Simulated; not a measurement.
# Energy along a hop: V_P in P₄Ru

A P vacancy in P₄Ru (P2₁/c), in a supercell of 40 atoms with charge +1. A path for a P atom between two relaxed sites was found by the nudged elastic band method with three images, the highest of which climbs to the saddle (PBEsol). Points are images; the line only guides the eye.

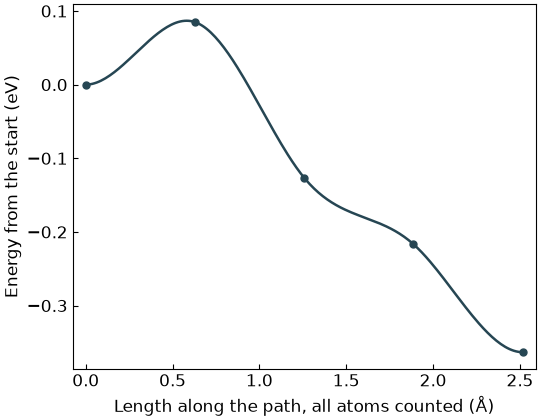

The barrier is 0.08 eV forwards and 0.45 eV back; the end lies 0.36 eV below the start. At the highest image the moving P atom is 2.19 Å from its nearest neighbour, a P atom, against 2.18 Å at the start. With an assumed attempt frequency of 10¹³ per second, that means about 2.9 × 10¹² hops per second at 800 K. No image-charge correction is applied; it largely cancels along a path at fixed charge. The host's structure is taken as given; whether P₄Ru has it at room conditions isn't tested.

Values given without a source come from calculations.

Measured cost: 7.3 s on 1 × NVIDIA GB200 (shared by up to 2 runs) with 32 threads of Arm Neoverse V2, shared host (nudged elastic band, PBEsol, P31Ru8, 39 atoms, charge +1, k-mesh 1×1×1, cutoff 420 eV).
